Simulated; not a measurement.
Single-point calculation, with input and output: GaH₃Se

GaH₃Se, computed with RKS CAM-B3LYP-D4/def2-TZVPP.

The geometry comes from this level: PBE0-D4/def2-TZVP.

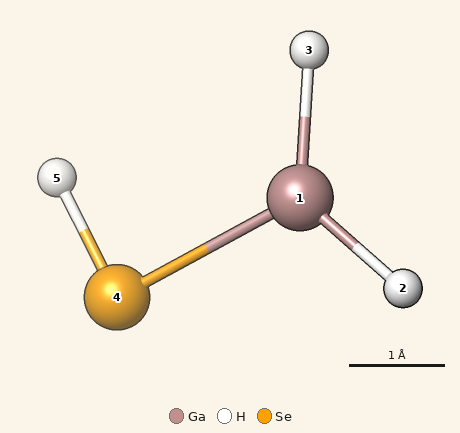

Fig. 1: The structure as given in the input (ball-and-stick view, seen at a tilt; atoms are numbered from 1 in the order of the input). Sticks mark near contacts.

**The input**
```yaml
crystal:
  periodic: [false, false, false]
  atoms:
    - {symbol: Ga, position_ang: [-1.364987, -0.823544, -0.458376]}
    - {symbol: H, position_ang: [-1.012890, -0.993336, -1.968632]}
    - {symbol: H, position_ang: [-2.136457, 0.368486, 0.187555]}
    - {symbol: Se, position_ang: [-0.644974, -2.546970, 0.921127]}
    - {symbol: H, position_ang: [-1.189848, -1.926439, 2.135136]}
basis:
  gaussian: {orbitals: def2-TZVPP}
hamiltonian: {xc: {name: CAM-B3LYP}, dispersion: d4}
```

Command:
```bash
dft run in.yaml --threads 8 --pin off --events-out ev --progress --plain --max-ram 19148MiB
```

**Log**
```
Functional definition: CAM-B3LYP
  name "CAM-B3LYP"
  cite "Yanai, Tew & Handy, Chem. Phys. Lett. 393, 51 (2004) doi:10.1016/j.cplett.2004.06.011"
  cite "Iikura, Tsuneda, Yanai & Hirao, J. Chem. Phys. 115, 3540 (2001) doi:10.1063/1.1383587"
  cite "Becke, Phys. Rev. A 38, 3098 (1988) doi:10.1103/PhysRevA.38.3098"
  cite "Lee, Yang & Parr, Phys. Rev. B 37, 785 (1988) doi:10.1103/PhysRevB.37.785"
  cite "Vosko, Wilk & Nusair, Can. J. Phys. 58, 1200 (1980) doi:10.1139/p80-159"
  parameter alpha = 0.19
  parameter beta = 0.46
  parameter omega = 0.33/bohr
  parameter ac = 0.81
  # Exact exchange under (alpha + beta erf(omega r))/r, Becke's under what is left of 1/r.
  exchange = (1 - alpha - beta)*b88_x + beta*b88_x_sr(omega) + alpha*exact_x + beta*exact_x_lr(omega)
  correlation = (1 - ac)*vwn5_c + ac*lyp_c
989 factors; their error is unknown
215 factors; integrals over basis functions are off by at most 1.7e-5 eV
mean field evaluation 1: about -117782.5448 eV, gradient 2.5e1 eV
mean field evaluation 2: about -117782.5794 eV, gradient 2.9e1 eV
mean field evaluation 4: about -117783.3137 eV, gradient 4.5e-1 eV
mean field evaluation 8: about -117783.7611 eV, gradient 3.0e-1 eV
mean field evaluation 16: about -117783.7612 eV, gradient 2.7e-5 eV
mean field -117783.76119545 eV, -4328.4733872320 hartree, gradient 2.7e-5 eV, S^2 0.000000; 0 other end points of the search recorded, 0 dependent functions left out
reference -117783.76130820 eV, -4328.4733913754 hartree; 34, 34 occupied and 104, 104 virtual orbitals, 989 factors
Total energy: -117783.83939323 eV, -4328.4762609473 hartree
```

**Key numbers**

```csv
quantity,value
outcome,converged
total energy,−117783.8394 eV
mean-field energy,−117783.7613 eV
dispersion energy,−0.0781 eV
SCF solution under orbital rotations,stable
hardware,"8 threads of Intel Xeon, 31 GiB of memory available, shared host"
peak memory,0.48 GiB
```

The CAM-B3LYP-D4/def2-TZVPP run behind this (5 atoms in its input) needed 0.45 s (wall time) on 8 threads of Intel Xeon 6975P-C. The machine was shared, and the program was a development build.
